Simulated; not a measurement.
**Ga2SeS (model structure): convergence and level of theory in optics**

Aim: to see which settings the spectrum of Ga2SeS (model structure) depends on, and what each costs. The cell was made here by substitution or stacking, whether or not such a phase is known.

Method: DFT, PBE, plane-wave PAW, default files, scalar-relativistic, independent-particle optical response without local fields.

### 1. Starting point

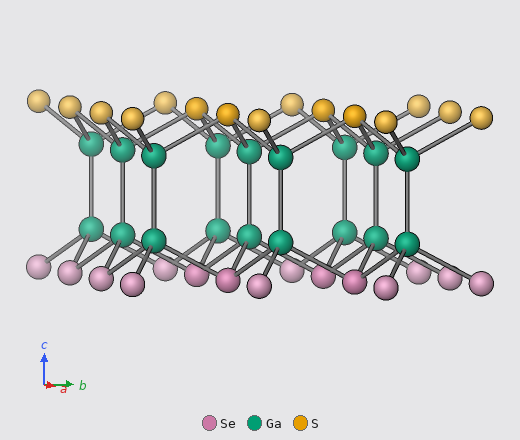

The starting structure, seen from the side, with the c axis up (selenium pink, gallium teal, sulfur orange). 2×2×1 cells are drawn. Some periodic images of atoms are drawn too.

The cell holds 4 atoms: 1 Se, 2 Ga and 1 S. Cell: a = 3.669 Å, b = 3.669 Å, c = 33.025 Å, α = 90.0°, β = 90.0°, γ = 60.0°. The Se of the upper face replaced by S in a single layer of GaSe. Vacuum lies along c. The height across the vacuum is the one that the program set for its solve, not the one typed.

### 2. Relaxation

The structure was built or cut out here, so it is relaxed before any spectrum is computed.

This step: DFT, PBE, plane-wave PAW, default files, scalar-relativistic, relaxation.

input.yaml

```yaml
crystal:
  lattice:
    - [3.66890897, 0.0, 0.0]
    - [1.83445449, 3.17736837, 0.0]
    - [0.0, 0.0, 20.74487116]
  atoms:
    - { symbol: Se, position: [0.66666667, 0.66666667, 0.38882735] }
    - { symbol: Ga, position: [0.0, 0.0, 0.44290587] }
    - { symbol: Ga, position: [0.0, 0.0, 0.5570461] }
    - { symbol: S, position: [0.66666667, 0.66666667, 0.61117265] }
  periodic: [true, true, false]
kpoints:
  mp_grid: { grid: [8, 8, 1] }
scf:
  occupations: { method: fermi_dirac, width: 0.05 }
hamiltonian:
  xc: pbe
  pseudopotentials: { kind: paw }
output:
  forces: true
  stress: true
relax:
  f_tol: 0.02
  max_steps: 50
  cell: {}
```

On the command line:

```bash
$ dft run input.yaml --threads 4 --pin off --max-ram 8192MiB --backend cpu --events-out ev --progress --plain --runs-dir out
```

Numbers of over 12 decimals in the logs are rounded to 6 here.

The program printed:

```text
[...]
cell:  # Å, volume = 396.1269 Å³
    - [3.721604, -2.928212381713117e-9, 0]
    - [1.860802, 3.223003, 0]
    - [0, 0, 33.025049]
  atoms:
    - { symbol: Se, position: [0.666667, 0.666667, 0.241240] }
    - { symbol: Ga, position: [3.700743401643804e-17, -9.251858607474689e-18, 0.277967] }
    - { symbol: Ga, position: [3.700743401480776e-17, -9.251858607474689e-18, 0.352774] }
    - { symbol: S, position: [0.666667, 0.666667, 0.384300] }
[key lines of the parts left out:]
SCF converged after 9 iterations
Free energy (F): -13939.637934 eV
Fermi energy:    -4.948815 eV
P = ½ c Tr σ = 0.0246 N/m
```

Run time: 4.6 s. Hardware: 4 threads of AMD EPYC 9R45, shared host; peak memory 0.75 GiB; 17 s of CPU time.

With the open boundary the program solves in a cell lengthened to 33.0 Å along the normal; volumes below are of that cell.

The steps of the relaxation:

| step | energy less that of the first step (eV) | largest force component (eV/Å) | volume (Å³) |
| --- | --- | --- | --- |
| 1 | 0.0000 | 1.2127 | 384.99 |
| 2 | -0.1186 | 0.2143 | 391.78 |
| 3 | -0.1229 | 0.0490 | 395.07 |
| 4 | -0.1233 | 0.0051 | 396.13 |
| 5* | -0.1238 | 0.0050 | 396.13 |

Relaxation steps marked * repeat the geometry before them on a plane-wave basis chosen anew for their cell, so energy and pressure can jump there.

Forces are held to the 6 operations that the run works with; a distortion that breaks them can't arise in this run.

| cell as run | before | after | change |
| --- | --- | --- | --- |
| a (Å) | 3.669 | 3.722 | +1.4 % |
| b (Å) | 3.669 | 3.722 | +1.4 % |

The atoms that moved most (Å, along periodic axes as changes of fractional coordinates times the final cell, across vacuum about the mean position):

| atom | dx | dy | dz | length |
| --- | --- | --- | --- | --- |
| Se1 | 0.000 | 0.000 | -0.099 | 0.099 |
| Ga3 | 0.000 | 0.000 | 0.095 | 0.095 |
| S4 | 0.000 | 0.000 | 0.013 | 0.013 |
| Ga2 | 0.000 | 0.000 | -0.008 | 0.008 |

Final coordinates:

```xyz
4
Lattice="3.7216 0.0000 0.0000 1.8608 3.2230 0.0000 0.0000 0.0000 33.0250" Properties=species:S:1:pos:R:3
Se    3.7216    2.1487    7.9670
Ga    0.0000    0.0000    9.1799
Ga    0.0000    0.0000   11.6504
S     3.7216    2.1487   12.6915
```

The relaxation ends with a largest force component of 0.0050 eV/Å.

### 3. Spectrum

With the density converged, the vertical transitions are summed over the zone.

This step: DFT, PBE, plane-wave PAW, default files, scalar-relativistic, independent-particle optical response without local fields.

input.yaml

```yaml
crystal:
  lattice:
    - [3.7216038207, -2.9e-09, 0.0]
    - [1.8608019129, 3.2230034501, 0.0]
    - [0.0, 0.0, 33.0250492031]
  atoms:
    - { symbol: Se, position: [0.6666666667, 0.6666666667, 0.2412400878] }
    - { symbol: Ga, position: [0.0, 0.0, 0.2779666081] }
    - { symbol: Ga, position: [0.0, 0.0, 0.3527744631] }
    - { symbol: S, position: [0.6666666667, 0.6666666667, 0.3842999654] }
  periodic: [true, true, false]
kpoints:
  mp_grid: { grid: [8, 8, 1] }
scf:
  occupations: { method: fixed }
hamiltonian:
  xc: pbe
  pseudopotentials: { kind: paw }
output:
  optics:
    e_range: [0, 15]
    de: 0.05
    sigma: 0.1
    nscf_kmesh: { grid: [15, 15, 1] }
    bands: { spectra_wanted_up_to: 15 }
```

The program printed:

```text
[...]
Crystal: 4 atoms, lattice volume = 396.127 Å³
Basis set: ecut = 420 eV, 7779 PW (Γ)
Bands: 29, of which v1, the nominal top of the filled ones, is band 24 counted from 1 (23 counted from 0)
[...]
k-points: 10 of 64 (time reversal used)
[...]
SCF 1 converged in 13 iterations: F = -13939.637983 eV  dr2 = 4.03e-12
[...]
SCF converged after 13 iterations
Free energy (F): -13939.637983 eV
[...]
Fermi energy:    -6.018741 eV
[...]
(head of the table of spectra)
# eps_inf(xx yy zz) = 2.713626 2.713626 2.520773
# eps_inf_bands = all
# eps_inf_summed_bands(xx yy zz) = 2.699110 2.699110 2.506113
# eps_inf_completed(xx yy zz) = 2.713626 2.713626 2.520773
# k_sum = mesh_cells
# eps2_relative_error = 0.0004
# eps_inf_relative_error = 0.0040
# f_sum_n_eff(xx yy zz) = 18.739937 18.739937 18.668745 of n_electrons = 48.000000
# f_sum_n_eff_momentum_only(xx yy zz) = 19.617755 19.617755 19.509571
# n_bands = 91
# n_bands_set_by = photon_energy
# valid_up_to_ev = 21.678403
# evaluated_top_ev = 70.350000
# all_electron_strengths = true
# band_completion = completed
# lanczos_steps = 6
# wanted_up_to_ev = 15.000000
# change_inside_cells = 0.0000 (estimated)
```

The job ended after 28 s (4 threads; peak memory 1.5 GiB).

This step gave:

- static polarisability along x: 4.503 Å
- onset (0.5 % absorbance, or the direct gap if higher): 2.244 eV
- strongest absorbance peak: 4.158 eV
- peak absorbance: 27.73 %
- least direct gap on the mesh: 2.133 eV
- bands summed: 91
- spectra valid up to: 21.68 eV
- program's estimate of the k-sum error in Im epsilon: 0.04 %
- electrons in the f-sum: 18.74

The absorbance of the free sheet, E ∥ x or y has structure finer than the step of the table below, so its rows give means over 1 eV, whole bins alone (the curve runs from 0 to 15 eV). Peaks (eV: height): 4.2: 27.7, 4.7: 27.4, 6.4: 20.1.

The absorbance of the free sheet, E ∥ x or y by photon energy; means over each step:

| photon energy (eV) | absorbance of the free sheet, E ∥ x or y (%) |
| --- | --- |
| 1 | 0 |
| 2 | 0.265 |
| 3 | 3.21 |
| 4 | 16.6 |
| 5 | 23.0 |
| 6 | 16.8 |
| 7 | 16.6 |
| 8 | 10.5 |
| 9 | 7.71 |
| 10 | 7.18 |
| 11 | 4.96 |
| 12 | 4.16 |
| 13 | 2.85 |
| 14 | 2.48 |

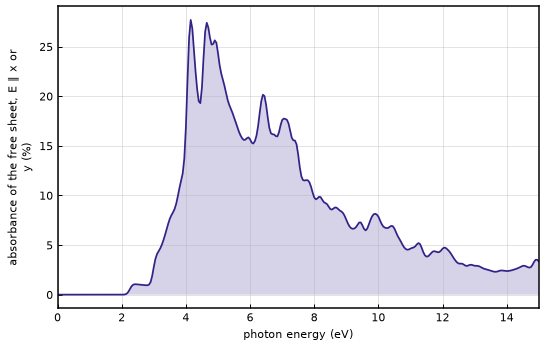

Absorbance of the free sheet, E ∥ x or y, plotted against photon energy.

### 4. Sum at the mesh points, 14×14×1

How good is the plain sum over mesh points?

input.yaml: that of step 3 with these lines changed.

```diff
@@ -23,3 +23,4 @@
     sigma: 0.1
-    nscf_kmesh: { grid: [15, 15, 1] }
+    nscf_kmesh: { grid: [14, 14, 1] }
+    kdotp_interpolation: "off"
     bands: { spectra_wanted_up_to: 15 }
```

The program printed:

```text
[...]
Crystal: 4 atoms, lattice volume = 396.127 Å³
Basis set: ecut = 420 eV, 7779 PW (Γ)
Bands: 29, of which v1, the nominal top of the filled ones, is band 24 counted from 1 (23 counted from 0)
[...]
k-points: 10 of 64 (time reversal used)
[...]
SCF 1 converged in 13 iterations: F = -13939.637983 eV  dr2 = 4.03e-12
[...]
SCF converged after 13 iterations
Free energy (F): -13939.637983 eV
[...]
Fermi energy:    -6.018741 eV
[...]
(head of the table of spectra)
# eps_inf(xx yy zz) = 2.714892 2.714892 2.520827
# eps_inf_bands = all
# eps_inf_summed_bands(xx yy zz) = 2.700381 2.700381 2.506170
# eps_inf_completed(xx yy zz) = 2.714892 2.714892 2.520827
# k_sum = mesh_points (output.optics.kdotp_interpolation: off)
# eps_inf_relative_error = 0.0016
# f_sum_n_eff(xx yy zz) = 18.735628 18.735628 18.666688 of n_electrons = 48.000000
# f_sum_n_eff_momentum_only(xx yy zz) = 19.620873 19.620873 19.510984
# n_bands = 91
# n_bands_set_by = photon_energy
# valid_up_to_ev = 21.733428
# evaluated_top_ev = 70.300000
# all_electron_strengths = true
# band_completion = completed
# lanczos_steps = 6
# wanted_up_to_ev = 15.000000
```

Elapsed: 13 s, on 4 threads; peak memory 1.3 GiB.

Read-outs, printed or worked out from the files:

| Quantity | Value |
| --- | --- |
| static polarisability along x | 4.507 Å |
| spectra valid up to | 21.73 eV |

The sum runs over mesh points 0.14 Å⁻¹ apart with no interpolation, so peaks are partly noise of the mesh and static values carry its error.

The absorbance of the free sheet has structure finer than the step of the table below, so its rows give means over 1 eV, whole bins alone (the curve runs from 0 to 15 eV). Peaks (eV: height): base run 4.2: 27.7, 4.7: 27.4, 6.4: 20.1; sum at the mesh points, 14×14×1 4.1: 28.4, 4.5: 31.9, 5.0: 28.6, 5.5: 20.6, 5.8: 19.1, 6.3: 20.2, 6.8: 21.2.

The runs together. Table of absorbance of the free sheet by photon energy; means over each step:

| photon energy (eV) | base run (%) | sum at the mesh points, 14×14×1 (%) |
| --- | --- | --- |
| 1 | 0 | 0 |
| 2 | 0.265 | 0.213 |
| 3 | 3.21 | 3.30 |
| 4 | 16.6 | 16.0 |
| 5 | 23.0 | 23.2 |
| 6 | 16.8 | 16.7 |
| 7 | 16.6 | 16.5 |
| 8 | 10.5 | 10.7 |
| 9 | 7.71 | 7.63 |
| 10 | 7.18 | 7.41 |
| 11 | 4.96 | 4.87 |
| 12 | 4.16 | 4.16 |
| 13 | 2.85 | 2.83 |
| 14 | 2.48 | 2.44 |

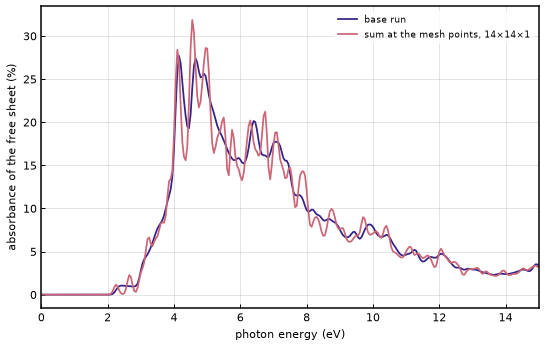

Absorbance of the free sheet, plotted against photon energy.

The static polarisability hardly moves (4.503 to 4.507 Å) and the least direct gap stays at 2.13 eV, in 47 % of the base run's time.

### 5. Settings drawn wide

A setting or two is moved away from the usual value to see whether the spectrum cares.

input.yaml: that of step 4 with these lines changed.

```diff
@@ -15,2 +15,3 @@
   occupations: { method: fixed }
+  mixing: { algorithm: anderson, beta: 0.5, ndim: 2 }
 hamiltonian:
@@ -18,2 +19,3 @@
   pseudopotentials: { kind: paw }
+  dispersion: d4
 output:
@@ -23,4 +25,3 @@
     sigma: 0.1
-    nscf_kmesh: { grid: [14, 14, 1] }
-    kdotp_interpolation: "off"
+    nscf_kmesh: { grid: [15, 15, 1] }
     bands: { spectra_wanted_up_to: 15 }
```

The program printed:

```text
[...]
Crystal: 4 atoms, lattice volume = 396.127 Å³
Basis set: ecut = 420 eV, 7779 PW (Γ)
Bands: 29, of which v1, the nominal top of the filled ones, is band 24 counted from 1 (23 counted from 0)
[...]
k-points: 10 of 64 (time reversal used)
[...]
SCF 1 converged in 22 iterations: F = -13940.807377 eV  dr2 = 7.79e-12
[...]
SCF converged after 22 iterations
[...]
Free energy (F): -13940.807377 eV
[...]
Fermi energy:    -6.018742 eV
[...]
(head of the table of spectra)
# eps_inf(xx yy zz) = 2.713626 2.713626 2.520773
# eps_inf_bands = all
# eps_inf_summed_bands(xx yy zz) = 2.699109 2.699109 2.506113
# eps_inf_completed(xx yy zz) = 2.713626 2.713626 2.520773
# k_sum = mesh_cells
# eps2_relative_error = 0.0004
# eps_inf_relative_error = 0.0040
# f_sum_n_eff(xx yy zz) = 18.739928 18.739928 18.668737 of n_electrons = 48.000000
# f_sum_n_eff_momentum_only(xx yy zz) = 19.617754 19.617754 19.509571
# n_bands = 91
# n_bands_set_by = photon_energy
# valid_up_to_ev = 21.678399
# evaluated_top_ev = 70.350000
# all_electron_strengths = true
# band_completion = completed
# lanczos_steps = 6
# wanted_up_to_ev = 15.000000
# change_inside_cells = 0.0000 (estimated)
```

The job ended after 28 s (4 threads; peak memory 1.6 GiB; 1.8 min of CPU time).

Numbers from this step:

| Quantity | Value |
| --- | --- |
| static polarisability along x | 4.503 Å |
| spectra valid up to | 21.68 eV |

The absorbance of the free sheet has structure finer than the step of the table below, so its rows give means over 1 eV, whole bins alone (the curve runs from 0 to 15 eV). Peaks (eV: height): base run 4.2: 27.7, 4.7: 27.4, 6.4: 20.1; settings drawn wide 4.2: 27.7, 4.7: 27.4, 6.4: 20.1.

The runs together. Absorbance of the free sheet against photon energy; means over each step:

| photon energy (eV) | base run (%) | settings drawn wide (%) |
| --- | --- | --- |
| 1 | 0 | 0 |
| 2 | 0.265 | 0.265 |
| 3 | 3.21 | 3.21 |
| 4 | 16.6 | 16.6 |
| 5 | 23.0 | 23.0 |
| 6 | 16.8 | 16.8 |
| 7 | 16.6 | 16.6 |
| 8 | 10.5 | 10.5 |
| 9 | 7.71 | 7.71 |
| 10 | 7.18 | 7.18 |
| 11 | 4.96 | 4.96 |
| 12 | 4.16 | 4.16 |
| 13 | 2.85 | 2.85 |
| 14 | 2.48 | 2.48 |

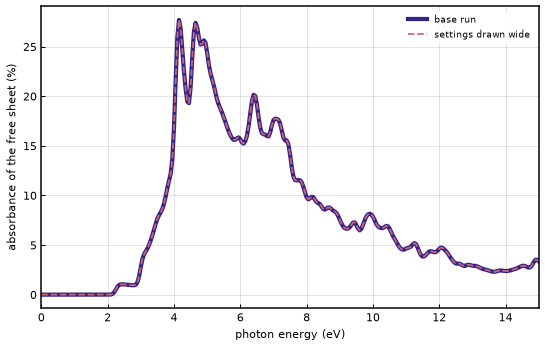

Absorbance of the free sheet against photon energy.

The static polarisability stays at 4.50 Å, the least direct gap stays at 2.13 eV, the onset stays at 2.24 eV and the strongest peak stays at 4.16 eV, at about the same cost.

### 6. A changed input

In this try the input is made faulty on purpose, to show what that does.

input.yaml, the sections that differ from step 5:

```yaml
scf:
  occupations: { method: fixed }
  max_iter: 60
hamiltonian:
  xc: pbe
  pseudopotentials: { kind: paw }
output:
  optics:
    e_range: [0, 15]
    de: 0.05
    sigma: 0.1
    nscf_kmesh: { grid: [1, 1, 1] }
    bands: { spectra_wanted_up_to: 15 }
    kdotp_interpolation: "off"
# crystal, kpoints: as in step 5
```

The program printed:

```text
[...]
Crystal: 4 atoms, lattice volume = 396.127 Å³
Basis set: ecut = 420 eV, 7779 PW (Γ)
Bands: 29, of which v1, the nominal top of the filled ones, is band 24 counted from 1 (23 counted from 0)
Symmetry: 6 space group operations
[...]
k-points: 10 of 64 (time reversal used)
[...]
SCF iter   1: F=—  HF=-13939.641394 eV  |F-HF|=—  |Δ(HF+E_count)|=         —  Δρ=9.27e-4  dr2=1.79e-2  ethr=1.77e-3  ⟨swp⟩=6.5  Hψ=1263  notcnv=0  defer=30
[...]
SCF iter  13: F=-13939.637983 eV  HF=-13939.637983 eV  |F-HF|=7.46e-11  |Δ(HF+E_count)|=  2.73e-11  Δρ=1.43e-8  dr2=4.03e-12  ethr=1.00e-12  ⟨swp⟩=15.9  Hψ=1443  notcnv=0
SCF 1 converged in 13 iterations: F = -13939.637983 eV  dr2 = 4.03e-12
[...]
NSCF: frozen V_eff on 1 k-points
WARN: output.optics: on 1 of the rows wanted, those up to 15.000 eV, the energy-loss function is not bounded in the bands left out, and is left empty along some axis. In full: what the bands over the 91 summed would add to eps1, eps2 and the energy-loss function is held between a lower and an upper bound (13 Lanczos steps). eps1, eps2 and their loss function (loss_summed_bands) are given on every row as the summed ba [...]
SCF converged after 13 iterations
Free energy (F): -13939.637983 eV
[...]
Internal energy: -13939.637983 eV  (E = F + TS)
E sigma→0 (E₀):  -13939.637983 eV
Fermi energy:    -6.018741 eV
[...]
--- Band table (eV; the first three rows and the last of 10) ---
  k-point 0: bands = [... 20 lower, -7.1723, -6.2424, -6.2424, -6.1242, -3.9912, -2.8029, -1.0658, -1.0658, ... 1 higher]
  k-point 1: bands = [... 20 lower, -7.3723, -7.3043, -6.4879, -6.0187, -3.2516, -2.2250, -1.4372 (-1.4372°), -0.8002, ... 1 higher]
  k-point 2: bands = [... 20 lower, -8.1415, -7.7922, -6.9833, -6.1530, -3.1106, -2.8447, -0.8283 (-0.8283°), -0.6068, ... 1 higher]
  k-point 9: bands = [... 20 lower, -9.2653, -8.2599, -7.4982, -7.3309, -3.2102, -2.6015, -1.2343, -0.3158, ... 1 higher]
  ° read free of the cell's end (the report's vacuum.weakly_bound_levels)
```

Wall time 2.5 s (4 threads); peak memory 0.71 GiB.

The run finished. A setting was moved off its sound value on purpose, so it serves as a test and not as the result.

The fault put into the input: one k-point with the interpolation off (output.optics.kdotp_interpolation = "off" and output.optics.nscf_kmesh.grid = [1, 1, 1]).

The cure is to go back to the base run's input.

The static polarisability goes from 4.50 to 23.7 Å and the least direct gap stays at 2.13 eV, in 8.9 % of the base run's time.

The absorbance of the free sheet has structure finer than the step of the table below, so its rows give means over 1 eV, whole bins alone (the curve runs from 0 to 15 eV). Peaks (eV: height): sound run 4.2: 27.7, 4.7: 27.4, 6.4: 20.1; this run 2.2: 49.3, 3.2: 49.5, 4.3: 47.3, 5.2: 46.6, 6.1: 49.9, 6.5: 49.7, 7.5: 46.5.

The runs together. The absorbance of the free sheet by photon energy; means over each step:

| photon energy (eV) | sound run (%) | this run (%) |
| --- | --- | --- |
| 1 | 0 | 0 |
| 2 | 0.265 | 12.4 |
| 3 | 3.21 | 20.3 |
| 4 | 16.6 | 13.3 |
| 5 | 23.0 | 13.5 |
| 6 | 16.8 | 20.5 |
| 7 | 16.6 | 15.4 |
| 8 | 10.5 | 5.36 |
| 9 | 7.71 | 0.762 |
| 10 | 7.18 | 10.4 |
| 11 | 4.96 | 6.88 |
| 12 | 4.16 | 5.92 |
| 13 | 2.85 | 2.78 |
| 14 | 2.48 | 2.46 |

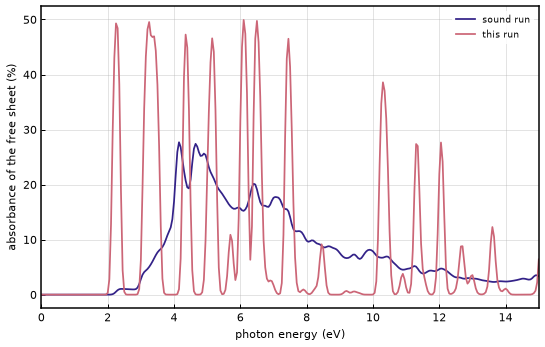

Absorbance of the free sheet against photon energy.

[end of part 1 of 2]

[Logs are printed without paths, hosts, clocks, repeated set-up lines and the standing remarks that a program may print on its own settings, such as how far it seeks lower states.]

[Hosts, paths, dates, database ids (printed as entryN), source tags and the programs' standing remarks are cut or masked in the printed files.]
